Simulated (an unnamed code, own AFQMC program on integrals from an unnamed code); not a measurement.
# GeNH (singlet): quantum Monte Carlo beside coupled cluster at distance Ge1–N2 = 5.534 Å, cc-pVDZ, part 2 of 2

unnamed code, Gaussian basis, and an in-house AFQMC program on its integrals; all values are calculated; cc-pVDZ, frozen cores.

### Step 13. CCSDT(Q) on UHF

in.yaml

```yaml
crystal:
  periodic: [false, false, false]
  atoms:
    - {symbol: Ge, position_ang: [0.000000, 0.000000, 1.338092]}
    - {symbol: N, position_ang: [0.000000, 0.000000, -4.195908]}
    - {symbol: H, position_ang: [0.000000, 0.000000, 2.857815]}
basis:
  gaussian: {orbitals: cc-pVDZ}
magnetization: {spin_polarized: true, initial_magnetization: 0}
correlation: {method: ccsdt_q, electrons: outside_noble_gas}
```

On the command line:

```
> dft run in.yaml --threads 1 --pin off --events-out ev --progress --plain --max-ram 1382MiB
```

Log, shortened:

```text
Functional definition: HF
  name "HF"
  cite "Fock, Z. Phys. 61, 126 (1930) doi:10.1007/BF01340294"
  parent pbe
[...]
814 factors; integrals over basis functions are off by at most 1.5e-7 eV
[...]
mean field -57965.96460372 eV, -2130.2099084448 hartree, gradient 2.9e-6 eV, S^2 3.008691; 30 other end points of the search recorded, 0 dependent functions left out
determinant -57965.96460372 eV, -2130.2099084448 hartree, with singles and doubles -57970.04198327 eV, -2130.3597493793 hartree
determinant -57965.45361854 eV, -2130.1911300856 hartree, with singles and doubles -57970.70680662 eV, -2130.3841811870 hartree
determinant -57965.45361459 eV, -2130.1911299406 hartree, with singles and doubles -57970.70503537 eV, -2130.3841160949 hartree
determinant -57965.45360664 eV, -2130.1911296484 hartree, with singles and doubles -57970.70682507 eV, -2130.3841818650 hartree
[...]
determinant -57963.07552368 eV, -2130.1037367115 hartree, with singles and doubles -57968.26926529 eV, -2130.2946031952 hartree
determinant -57963.07509487 eV, -2130.1037209532 hartree, with singles and doubles -57968.26922247 eV, -2130.2946016216 hartree
determinant -57958.00811880 eV, -2129.9175130171 hartree, with singles and doubles -57967.89711783 eV, -2130.2809270282 hartree
15 core orbitals not correlated: weight in the atoms' cores, before any rotation towards them, 0.999 or more for the frozen orbitals, at most 0.000 for the correlated occupied ones
reference -57965.96460372 eV, -2130.2099084448 hartree; 5, 5 occupied and 26, 26 virtual orbitals, 814 factors
second order -3.21045970 eV of doubles, -0.00000000 eV of singles
cycle   1  -3.84365165 eV  change   -6.3e-1 eV  update   5.8e-2
[...]
cycle  14  -4.14646448 eV  change    4.8e-7 eV  update   1.0e-6
perturbative correction -0.00143237 eV, -0.0000526387 hartree
Total energy: -57970.11250057 eV, -2130.3623408426 hartree
```

It took 66 s on 1 thread of Intel Xeon Platinum 8259CL at 2.50GHz (Skylake/Cascade Lake), shared host.

From the report: ⟨S²⟩ of the determinant 3.009 (pure singlet: 0.00); correlation -4.1479 eV; T1 0.017; largest double amplitude 0.08. The determinant is far from a pure spin state, so its energy mixes those of several spin states (harmless only where they are near-degenerate, as at dissociation).

### Step 14. Phaseless AFQMC, CISD trial on UHF

It reads the integrals that the CCSD(T) run on this determinant wrote.

On the command line:

```
> afqmc ham --method phaseless --trial cisd --walkers 60 --populations 1 --least-time 40 --time-step 0.005 --steps-per-block 50 --equilibration-blocks 40 --max-blocks 300 --target-error 0.00076 --factor-cut 1e-05 --start spin_pure --seed 208 --release-times 0.24,0.51,0.99,1.62,2.4 --release-step 0.03 --release-every 4 --taylor-order 6
```

Log:

```text
orbitals 31  electrons 5 5  factors 196 of 507
reference energy -2130.20990707 Eh
CCSD correlation -0.14986582 Eh in 11 cycles, weight of the determinant in the CISD state 0.9208
energy of the start -2130.359544 Eh
 block  time / (1/Eh)  mean weight  energy / Eh
     1     0.250  0.9995  -2130.358516
     2     0.500  1.0000  -2130.359390
     3     0.750  0.9991  -2130.359421
     4     1.000  0.9989  -2130.361130
     5     1.250  0.9998  -2130.362461
     6     1.500  0.9995  -2130.362430
     7     1.750  0.9991  -2130.363497
     8     2.000  0.9999  -2130.363014
     9     2.250  0.9992  -2130.362134
    10     2.500  1.0000  -2130.362189
    11     2.750  0.9989  -2130.361826
    16     4.000  1.0010  -2130.360944
    21     5.250  1.0011  -2130.363439
    26     6.500  1.0009  -2130.362117
    31     7.750  0.9999  -2130.362149
    36     9.000  1.0010  -2130.362390
    41    10.250  0.9993  -2130.366895
    46    11.500  0.9998  -2130.364992
    51    12.750  1.0000  -2130.361790
    56    14.000  0.9979  -2130.365240
    61    15.250  1.0000  -2130.359934
    66    16.500  1.0003  -2130.362396
    71    17.750  0.9996  -2130.361155
    76    19.000  0.9996  -2130.364122
    81    20.250  0.9998  -2130.362773
    86    21.500  0.9999  -2130.360518
    91    22.750  0.9997  -2130.361795
    96    24.000  1.0008  -2130.361153
   101    25.250  1.0000  -2130.361707
   106    26.500  1.0000  -2130.362023
   111    27.750  1.0005  -2130.360774
   116    29.000  0.9923  -2130.365818
   121    30.250  1.0005  -2130.362887
   126    31.500  1.0010  -2130.362682
   131    32.750  0.9993  -2130.361481
   136    34.000  0.9998  -2130.363142
   141    35.250  0.9989  -2130.360792
   146    36.500  0.9984  -2130.362861
   151    37.750  1.0014  -2130.361036
   156    39.000  0.9994  -2130.361025
   161    40.250  0.9984  -2130.364518
   166    41.500  1.0005  -2130.362976
   171    42.750  1.0023  -2130.360824
   176    44.000  0.9989  -2130.364824
   181    45.250  0.9995  -2130.361486
   186    46.500  0.9997  -2130.361748
   191    47.750  1.0009  -2130.363413
   196    49.000  1.0009  -2130.361482
blocks merged  error / Eh  count
     1  0.000135  160
     2  0.000168  80
     4  0.000208  40
     8  0.000250  20
    16  0.000292  10
released: time / (1/Eh)  energy / Eh  error  mean overlap
  0.24  -2130.362429  0.000275  1.0081
  0.51  -2130.362219  0.000189  1.0132
  0.99  -2130.362389  0.000237  1.0196
  1.62  -2130.362004  0.000266  1.0197
  2.40  -2130.362329  0.000270  1.0220
energy -2130.362450 +/- 0.000250 Eh
```

Energy -57970.1155 ± 0.0068 eV. Caveats: constraint bias not in the error.

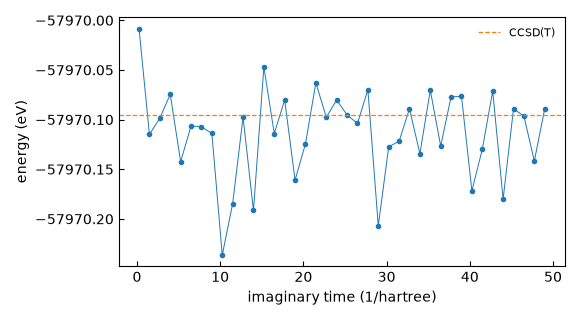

Block energies along the walk.

### Step 15. Phaseless AFQMC, first-order trial on UHF (settings varied)

It reads the integrals that the CCSD(T) run on this determinant wrote.

On the command line:

```
> afqmc ham --method phaseless --trial mp1 --walkers 20 --populations 1 --least-time 40 --time-step 0.005 --steps-per-block 25 --equilibration-blocks 48 --max-blocks 480 --target-error 0.00152 --factor-cut 1e-05 --start determinant --seed 5256 --taylor-order 4
```

Log:

```text
orbitals 31  electrons 5 5  factors 196 of 507
reference energy -2130.20990707 Eh
CCSD correlation -0.14986582 Eh in 11 cycles, weight of the determinant in the CISD state 0.9208
energy of the start -2130.327889 Eh
 block  time / (1/Eh)  mean weight  energy / Eh
     1     0.125  0.9998  -2130.333916
     2     0.250  1.0038  -2130.338274
     3     0.375  1.0024  -2130.341027
     4     0.500  0.9991  -2130.345009
     5     0.625  1.0001  -2130.347493
     6     0.750  1.0005  -2130.347323
     7     0.875  1.0013  -2130.353351
     8     1.000  1.0008  -2130.353834
     9     1.125  0.9988  -2130.351445
    10     1.250  1.0000  -2130.353648
    19     2.375  1.0014  -2130.361848
    28     3.500  1.0002  -2130.367772
    37     4.625  1.0037  -2130.361674
    46     5.750  0.9999  -2130.363650
    55     6.875  1.0022  -2130.364681
    64     8.000  1.0003  -2130.358926
    73     9.125  1.0010  -2130.355141
    82    10.250  1.0001  -2130.357395
    91    11.375  0.9964  -2130.362747
   100    12.500  0.9992  -2130.365277
   109    13.625  0.9992  -2130.361923
   118    14.750  1.0006  -2130.359352
   127    15.875  1.0014  -2130.370244
   136    17.000  1.0036  -2130.365736
   145    18.125  1.0010  -2130.357293
   154    19.250  1.0033  -2130.364079
   163    20.375  0.9989  -2130.363827
   172    21.500  1.0009  -2130.361554
   181    22.625  0.9990  -2130.365919
   190    23.750  0.9991  -2130.366152
   199    24.875  1.0014  -2130.359923
   208    26.000  1.0005  -2130.368662
   217    27.125  1.0015  -2130.365902
   226    28.250  0.9974  -2130.365794
   235    29.375  0.9957  -2130.367474
   244    30.500  1.0010  -2130.365216
   253    31.625  0.9977  -2130.365088
   262    32.750  0.9982  -2130.357852
   271    33.875  0.9988  -2130.366302
   280    35.000  1.0021  -2130.361004
   289    36.125  1.0008  -2130.368766
   298    37.250  1.0021  -2130.366972
   307    38.375  0.9997  -2130.374473
   316    39.500  0.9980  -2130.364407
   325    40.625  1.0005  -2130.354538
   334    41.750  0.9994  -2130.363719
   343    42.875  0.9994  -2130.360893
   352    44.000  0.9971  -2130.366910
   361    45.125  0.9999  -2130.356330
blocks merged  error / Eh  count
     1  0.000283  320
     2  0.000371  160
     4  0.000465  80
     8  0.000569  40
    16  0.000598  20
    32  0.000644  10
energy -2130.363480 +/- 0.000598 Eh
```

Hardware: 1 thread of Intel Xeon Platinum 8259CL at 2.50GHz (Skylake/Cascade Lake), shared host.

Energy -57970.1435 ± 0.0163 eV. Caveats: constraint bias not in the error.

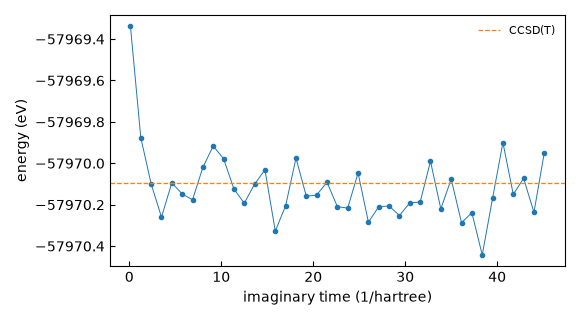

Block energies along the walk.

### Step 16. Phaseless AFQMC, CID trial on UHF (settings varied)

It reads the integrals that the CCSD(T) run on this determinant wrote.

On the command line:

```
> afqmc ham --method phaseless --trial cid --walkers 2 --populations 1 --least-time 40 --time-step 0.04 --steps-per-block 50 --equilibration-blocks 5 --max-blocks 30 --target-error 0.00152 --factor-cut 1e-05 --start spin_pure --seed 28 --release-times 0.2,0.4 --release-step 0.1 --release-every 1 --taylor-order 6
```

Log:

```text
orbitals 31  electrons 5 5  factors 196 of 507
reference energy -2130.20990707 Eh
CCSD correlation -0.14986582 Eh in 11 cycles, weight of the determinant in the CISD state 0.9208
energy of the start -2130.361201 Eh
 block  time / (1/Eh)  mean weight  energy / Eh
     1     2.000  0.9785  -2130.357149
     2     4.000  1.0457  -2130.360840
     3     6.000  1.0033  -2130.356492
     4     8.000  0.9612  -2130.353774
     5    10.000  1.0063  -2130.399274
     6    12.000  1.0336  -2130.358090
     7    14.000  1.0619  -2130.362150
     8    16.000  0.9492  -2130.363264
     9    18.000  0.9593  -2130.363114
    10    20.000  0.9772  -2130.356567
    11    22.000  0.9943  -2130.366215
    12    24.000  1.0387  -2130.356114
    13    26.000  1.0304  -2130.351136
    14    28.000  1.0410  -2130.357581
    15    30.000  1.0314  -2130.359689
    16    32.000  0.9653  -2130.357164
    17    34.000  0.9807  -2130.371596
    18    36.000  1.0299  -2130.356210
    19    38.000  0.9770  -2130.357981
    20    40.000  0.9879  -2130.365149
    21    42.000  0.9983  -2130.359865
    22    44.000  1.0027  -2130.359987
    23    46.000  0.9562  -2130.371801
    24    48.000  0.9622  -2130.375398
    25    50.000  1.0445  -2130.379853
    26    52.000  0.9384  -2130.372607
    27    54.000  0.9624  -2130.377670
    28    56.000  0.9884  -2130.337952
    29    58.000  1.0153  -2130.371049
    30    60.000  1.0893  -2130.357592
    31    62.000  1.0283  -2130.370772
    32    64.000  1.0080  -2130.380184
    33    66.000  1.0981  -2130.367441
    34    68.000  1.0810  -2130.370775
    35    70.000  1.0334  -2130.362999
blocks merged  error / Eh  count
     1  0.001676  30
     2  0.001838  15
released: time / (1/Eh)  energy / Eh  error  mean overlap
  0.20  -2130.362980  0.001635  1.0275
  0.40  -2130.360818  0.001637  1.0768
energy -2130.363890 +/- 0.001676 Eh
```

Hardware: 1 thread of Intel Xeon Platinum 8259CL at 2.50GHz (Skylake/Cascade Lake), shared host.

Energy -57970.1546 ± 0.0456 eV. The run doesn't count as converged. Caveats: constraint bias not in the error; error not settled.

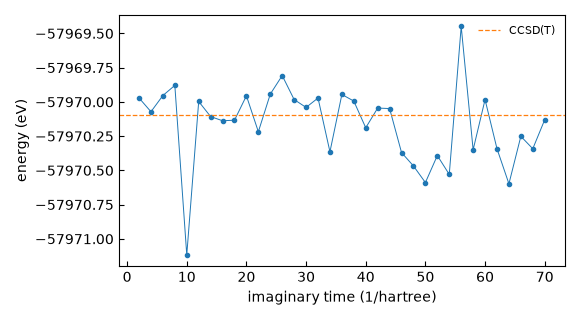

Block energies along the walk.

### Step 17. All levels side by side

On the UHF determinant, counted from CCSDT(Q) (a yardstick, not exact):

| level | energy (eV) | from CCSDT(Q) (kJ/mol) | statistical error (kJ/mol) |
| --- | --- | --- | --- |
| HF | -57965.9646 | +400.2 |  |
| MP2 | -57969.1750 | +90.5 |  |
| CCSD | -57970.0426 | +6.7 |  |
| CCSD(T) | -57970.0956 | +1.6 |  |
| CCSDT(Q) | -57970.1125 | 0.0 |  |
| Phaseless AFQMC, CISD trial, step 0.005, 60 walkers | -57970.1155 | -0.3 | 0.7 |
| Phaseless AFQMC, first-order trial, step 0.005, 20 walkers | -57970.1435 | -3.0 | 1.6 |

The functionals' totals stand on their own zeros and serve differences with other points: PBE -58005.160 eV; r2SCAN -58014.659 eV; PBE0 -58006.961 eV; B3LYP -58017.219 eV; wB97M-V -58011.883 eV; B2PLYP -58003.201 eV.

### Step 18. Results

The summary covers parts 1 to 2.

| quantity | value |
| --- | --- |
| CCSD(T) on UHF from CCSDT(Q) | +1.6 kJ/mol |
| Phaseless AFQMC, CISD trial on UHF from CCSDT(Q) | -0.3 ± 0.7 kJ/mol |

**Reading.** On UHF the phaseless walk with the CISD trial lies -0.3 kJ/mol from CCSDT(Q), within three error bars. Error bars are statistical and leave out the constraint, the time step and what remains of the start.
